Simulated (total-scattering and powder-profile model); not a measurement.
# Reading a structure type from G(r)

The pair distribution function below belongs to silicon. It was computed for neutrons, with data up to Q = 25 Å⁻¹. What is the structure, and how long is the edge of its cell?

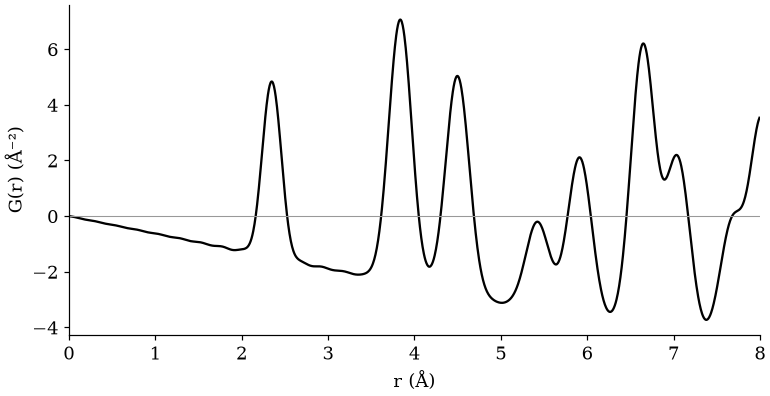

**Solution.** The first three peaks stand at 2.35 Å, 3.84 Å and 4.50 Å, in the ratio 1 : 1.63 : 1.91. That ratio, 1 : √(8/3) : √(11/3), fits the diamond structure, in which each atom has four neighbours. The edge is a = 4r₁/√3 = 5.43 Å; the structure of Si used for the curve has 5.427 Å.

The crystal structure behind this run, an ordinary form of Si, was measured under non-ambient conditions.
